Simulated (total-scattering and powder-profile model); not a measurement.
# What X-rays and neutrons weigh differently in Na₃Cl₂

Na₃Cl₂ (space group Cmmm, No. 65), a = 3.520 Å, b = 20.341 Å and c = 3.528 Å (computed by DFT). Both functions were computed from this structure, cut at Q = 25 Å⁻¹.

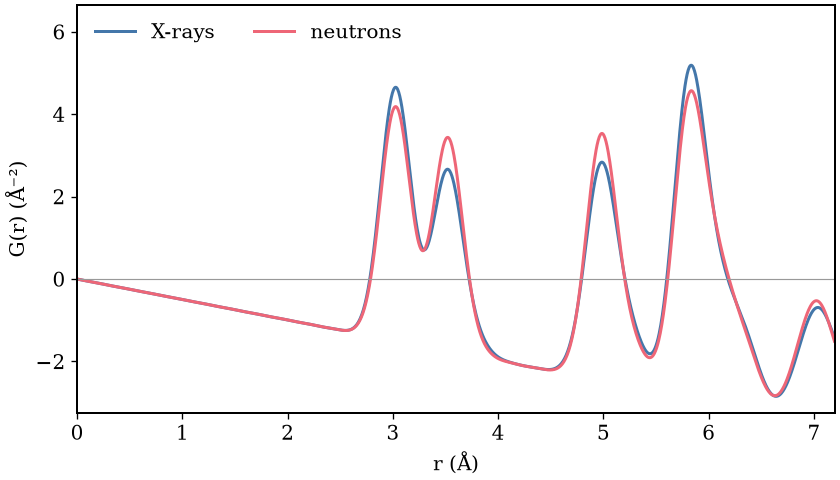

Every pair of atoms contributes at the same distance to both curves, but not with the same weight, since it counts by the product of what both atoms scatter. Cl–Cl pairs, nearest at 3.52 Å, have a weight of 1.61 with X-rays and 2.54 with neutrons (1 would be a pair of average scatterers). X-rays weigh atoms by their electrons (Cl 17 and Na 11), neutrons by nuclear scattering lengths (Cl 9.6 fm and Na 3.6 fm). The structure is taken as given: this run doesn't tell whether it is the form that the compound takes at room conditions.
